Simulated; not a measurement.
KMnF3, space group Pm-3m: site moment.

Method: LDA with U = 4 eV on Mn d; plane-wave spin-polarised DFT, collinear, default PAW files, self-consistent single point. Settings: cutoff 420 eV, 6×6×3 k-mesh, Fermi-Dirac occupations, smearing width 0.1 eV, search for lower states off, initial order antiferro q=(0,0,1/2) +-, supercell matrix ([1, 0, 0], [0, 1, 0], [0, 0, 2]), start orbitals matrices of the lowest run so far, PAW set soft 2, starting moments 0 0 4.5 -4.5 0 0 0 0 0 0 μB. Functional: LDA with U = 4 eV on Mn d. The state is antiferromagnetic and need not be the lowest. The cell is a database entry; whether it is the phase that this substance takes at low temperature was not checked, so the results belong to this structure alone. The program's own search for lower states was off in the run that this rests on.

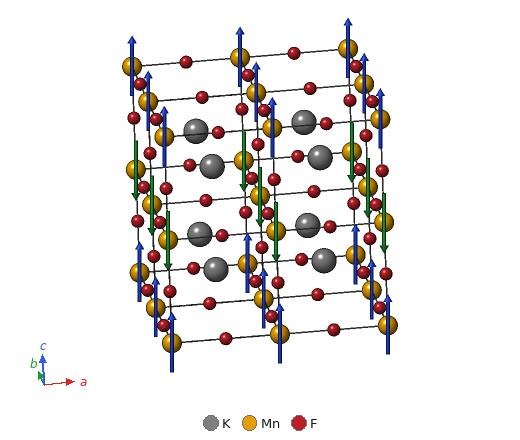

Site moment as arrows, the longest 4.19 μB. Up and down stand for the sign. Arrows give size and sign along the axis of quantisation, drawn up and down the page. The two directions have two colours. 2×2×1 cells are drawn. Some periodic images of atoms are drawn too.

Question: Read off the main features.

Opposed moments of equal size cancel, so the cell has no net moment. Symmetry leaves 4 kinds of site among the 10 atoms, and equivalent atoms carry values of equal size. Of the site moment by atom, the largest in size is 4.19 μB, on Mn3.

Site moment by atom:

```
atom  site moment (μB)
  K1              0.00
  K2              0.00
 Mn3              4.19
 Mn4             -4.19
  F5              0.06
  F6             -0.06
  F7              0.06
  F8             -0.06
  F9              0.00
 F10              0.00
```

Run time: 3.8 s on 4 threads of Arm Neoverse V2, shared host (SCF, LDA+U, spin-polarised, KMnF3, 10 atoms, k-mesh 6×6×3, cutoff 420 eV).

[Logs and program files are shortened in this print: banners, set-up blocks, solver, clock and traceback lines can be left out without a mark of their own.]

[Logs are printed without paths, hosts, clocks, repeated set-up lines and the standing remarks that a program may print on its own settings, such as how far it seeks lower states.]

[Hosts, paths, dates, database ids (printed as entryN), source tags and the programs' standing remarks are cut or masked in the printed files.]

[Where a cell is said to come from a database of computed structures, the database is the Materials Project.]
